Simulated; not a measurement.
# Bh⁺ in [Rn] 5f14 6d4 7s2: an all-electron calculation

Aim: the levels, the sizes of the orbitals and the parts of the energy of the bohrium ion Bh+.

The numbers are computed with a radial shooting solver on a logarithmic mesh, Libxc functionals (scalar-relativistic Kohn-Sham, Wu-Cohen GGA, spin-polarised, spherical densities, point nucleus; open shells are filled with parallel spins first), except any that are marked as measured or tabulated.

## Step 1: What is computed

```
element       : bohrium (Z = 107)
charge        : +1
electrons     : 106
configuration : [Rn] 5f14 6d4 7s2
```

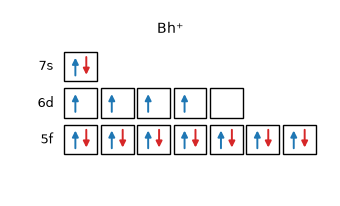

Outer shells as boxes.

In the logs a row gives level, spin channel, occupation and eigenvalue; Etot, Ekin, Encl (electron-nucleus), Eh (Hartree) and Exc are energies, all in hartree; err is the last residual, it the number of iterations.

## Step 2: Self-consistent calculation

Settings of this run:

```text
Z 107
configuration [Rn] 5f14 6d4 7s2 7p0 6f0
relativity scalar-relativistic
functional wc,pbe
spin polarised
nucleus point
c 137.035999084
```

On the command line:

```console
> python run_ks.py task.json out
```

This one command runs every case of the session in turn.

What it wrote:

```text
1s      1   1.0000       -6276.44530130
2s      1   1.0000       -1249.90398517
2p      1   3.0000        -963.42889251
3s      1   1.0000        -330.53590929
3p      1   3.0000        -253.68767190
3d      1   5.0000        -203.46877511
4s      1   1.0000         -91.96661506
4p      1   3.0000         -67.10683084
4d      1   5.0000         -47.97532072
4f      1   7.0000         -29.53086287
5s      1   1.0000         -22.82696774
5p      1   3.0000         -14.69159132
5d      1   5.0000          -7.89783510
5f      1   7.0000          -1.68029253
6s      1   1.0000          -3.97545303
6p      1   3.0000          -1.97737729
6d      1   4.0000          -0.51107742
7s      1   1.0000          -0.58223145
7p      1   0.0000          -0.27021934
6f      1   0.0000          -0.03521731
1s      2   1.0000       -6276.44540136
2s      2   1.0000       -1249.90046514
2p      2   3.0000        -963.42565554
3s      2   1.0000        -330.53474184
3p      2   3.0000        -253.68648589
3d      2   5.0000        -203.46646034
4s      2   1.0000         -91.96374952
4p      2   3.0000         -67.10423811
4d      2   5.0000         -47.97224340
4f      2   7.0000         -29.52797537
5s      2   1.0000         -22.82013668
5p      2   3.0000         -14.68549442
5d      2   5.0000          -7.89144613
5f      2   7.0000          -1.66336339
6s      2   1.0000          -3.94181165
6p      2   3.0000          -1.91368638
6d      2   0.0000          -0.42713804
7s      2   1.0000          -0.51015389
7p      2   0.0000          -0.23253296
6f      2   0.0000          -0.03438517
Etot -41566.43857447908
Ekin 53647.70677711157
Encl -109562.31543779265
Eh 14971.89724235351
Exc -623.7271561515038
err 1.007956102187007e-09
it 16
```

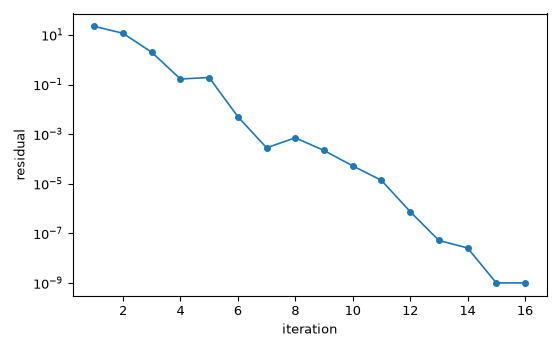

Residual of the self-consistent cycle.

## Step 3: Shells

Radial moments (bohr):

| level | occupation | energy (eV) | <r> | outermost maximum (interpolated) | 90 % within | nodes |
| --- | --- | --- | --- | --- | --- | --- |
| 1s down | 1 | -170791 | 0.01062 | 0.00589 | 0.0201 | 0 |
| 1s up | 1 | -170791 | 0.01062 | 0.00589 | 0.0201 | 0 |
| 2s up | 1 | -34012 | 0.04463 | 0.0373 | 0.0704 | 1 |
| 2s down | 1 | -34012 | 0.04463 | 0.0373 | 0.0704 | 1 |
| 2p up | 3 | -26216 | 0.04412 | 0.0339 | 0.0725 | 0 |
| 2p down | 3 | -26216 | 0.04412 | 0.0339 | 0.0725 | 0 |
| 3s up | 1 | -8994.3 | 0.1161 | 0.107 | 0.171 | 2 |
| 3s down | 1 | -8994.3 | 0.1161 | 0.107 | 0.171 | 2 |
| 3p up | 3 | -6903.2 | 0.1247 | 0.115 | 0.187 | 1 |
| 3p down | 3 | -6903.2 | 0.1247 | 0.115 | 0.187 | 1 |
| 3d up | 5 | -5536.7 | 0.1146 | 0.0947 | 0.177 | 0 |
| 3d down | 5 | -5536.6 | 0.1146 | 0.0947 | 0.177 | 0 |
| 4s up | 1 | -2502.5 | 0.2482 | 0.238 | 0.355 | 3 |
| 4s down | 1 | -2502.5 | 0.2482 | 0.238 | 0.355 | 3 |
| 4p up | 3 | -1826.1 | 0.2758 | 0.263 | 0.397 | 2 |
| 4p down | 3 | -1826.0 | 0.2758 | 0.263 | 0.397 | 2 |
| 4d up | 5 | -1305.5 | 0.2847 | 0.266 | 0.419 | 1 |
| 4d down | 5 | -1305.4 | 0.2847 | 0.266 | 0.419 | 1 |
| 4f up | 7 | -803.58 | 0.2720 | 0.225 | 0.415 | 0 |
| 4f down | 7 | -803.50 | 0.2720 | 0.225 | 0.415 | 0 |
| 5s up | 1 | -621.15 | 0.4951 | 0.478 | 0.696 | 4 |
| 5s down | 1 | -620.97 | 0.4951 | 0.478 | 0.696 | 4 |
| 5p up | 3 | -399.78 | 0.5696 | 0.543 | 0.807 | 3 |
| 5p down | 3 | -399.61 | 0.5696 | 0.543 | 0.807 | 3 |
| 5d up | 5 | -214.91 | 0.6492 | 0.600 | 0.938 | 2 |
| 5d down | 5 | -214.74 | 0.6489 | 0.600 | 0.938 | 2 |
| 6s up | 1 | -108.18 | 1.050 | 0.973 | 1.49 | 5 |
| 6s down | 1 | -107.26 | 1.045 | 0.970 | 1.48 | 5 |
| 6p up | 3 | -53.807 | 1.331 | 1.19 | 1.91 | 4 |
| 6p down | 3 | -52.074 | 1.321 | 1.18 | 1.90 | 4 |
| 5f up | 7 | -45.723 | 0.8326 | 0.686 | 1.28 | 1 |
| 5f down | 7 | -45.262 | 0.8270 | 0.686 | 1.27 | 1 |
| 7s up | 1 | -15.843 | 2.640 | 2.33 | 3.79 | 6 |
| 6d up | 4 | -13.907 | 2.032 | 1.64 | 3.08 | 3 |
| 7s down | 1 | -13.882 | 2.726 | 2.37 | 3.95 | 6 |
| 6d down | 0 | -11.623 | 2.074 | 1.63 | 3.19 | 3 |
| 7p up | 0 | -7.353 | 3.772 | 3.23 | 5.53 | 5 |
| 7p down | 0 | -6.328 | 4.034 | 3.38 | 5.95 | 5 |

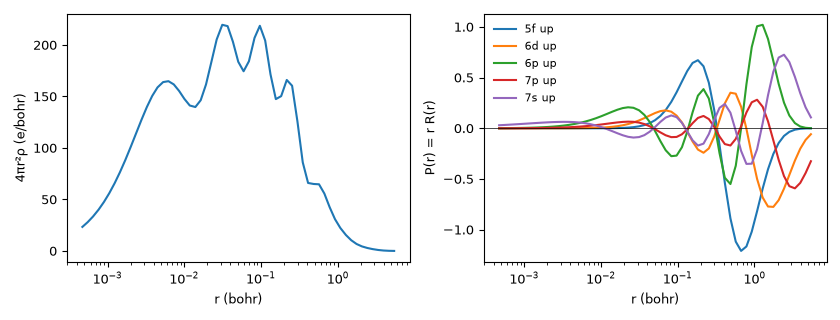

Radial density (left) and radial functions of outer levels (right).

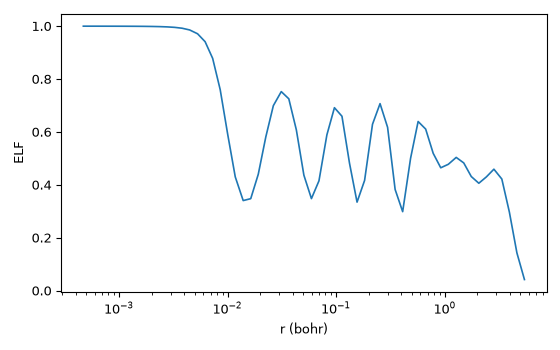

Electron localisation function against radius.

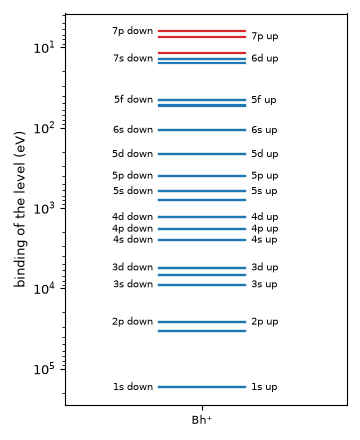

Level scheme on a logarithmic scale; filled levels blue, empty ones red.

Slater integrals of the outer shells (eV):

| integral | shells | value |
| --- | --- | --- |
| F0 | 6d, 6d | 12.126 |
| F2 | 6d, 6d | 6.392 |
| F4 | 6d, 6d | 4.241 |
| F0 | 6d, 7s | 10.278 |
| G2 | 6d, 7s | 3.922 |
| F0 | 6d, 5f | 15.302 |
| F2 | 6d, 5f | 4.385 |
| F4 | 6d, 5f | 2.164 |
| G1 | 6d, 5f | 1.706 |
| G3 | 6d, 5f | 1.436 |

X-ray form factor f at sin θ/λ (1/Å): 0.05: 104.72, 0.15: 96.69, 0.25: 86.69, 0.4: 73.17, 0.6: 59.17, 1: 42.22, 1.5: 30.78.

## Step 4: What came out

| quantity | value |
| --- | --- |
| total energy | -41566.4386 hartree |
| exchange-correlation share of it | 1.50 % |
| −T/E | 1.2906 |
| highest occupied level | 7s down, -13.882 eV |
| most extended occupied level | 7s down, <r> = 2.73 bohr |
| radius at density 0.001 e/bohr³ | 4.35 bohr |
| maxima of the radial density | 5 |
| ionisation energy, NIST | 17.5 (semi-emp.) eV |

7 principal shells are occupied and 5 maxima appear in the radial density; where shells overlap, one shows as a shoulder or not at all. −T/E is 1.291: with relativity the kinetic term as defined here no longer equals −E. Minus the highest eigenvalue, 13.882 eV, is 79 % of the tabulated ionisation energy (17.5 eV); the potential of a semilocal functional falls off too fast, so its top eigenvalue is too shallow. Open shells are spherical and high-spin; term and fine-structure splittings are not resolved. Spin-orbit splitting is averaged out at the scalar-relativistic level.

Timing: the run behind this took 0.58 s on one thread (processor not recorded).
